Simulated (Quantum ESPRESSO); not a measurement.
# Neighbours in Sr₂MgReO₆, shell by shell

Sr₂MgReO₆ in the tetragonal space group I4/m; a = 5.470 Å and c = 7.837 Å. This is the relaxed structure, by LDA in Quantum ESPRESSO.

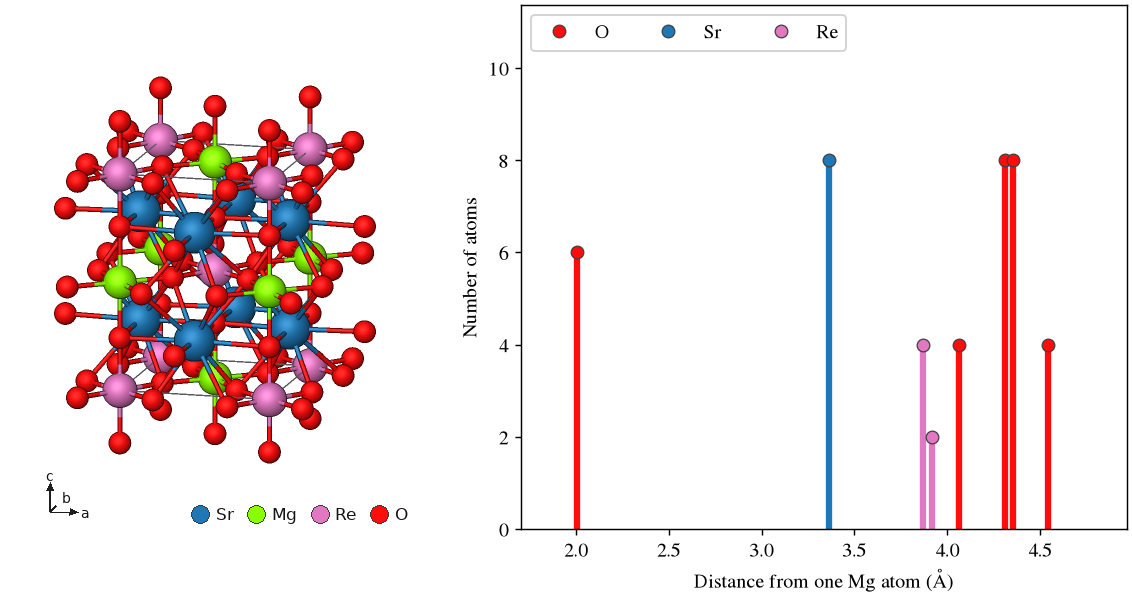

Counting outward from one Mg, the atoms come in shells: 6 O at 2.01 Å, 8 Sr at 3.36 Å, 4 Re at 3.87 Å and 2 Re at 3.92 Å. These are the distances at which a pair distribution function of the crystal peaks.

| distance (Å) | element | atoms |
| --- | --- | --- |
| 2.009 | O | 6 |
| 3.364 | Sr | 8 |
| 3.868 | Re | 4 |
| 3.918 | Re | 2 |
| 4.063 | O | 4 |
| 4.312 | O | 8 |
| 4.354 | O | 8 |
| 4.540 | O | 4 |

Cost of the run (Quantum ESPRESSO's pw.x, cell relaxation, LDA, spin-polarised, Sr2MgReO6, 10 atoms, k-mesh 6×6×6, cutoff 612.3 eV): 28 min of wall time on 4 MPI ranks of Arm Neoverse V1, shared host.

[This study's Quantum ESPRESSO runs used version 7.5.]
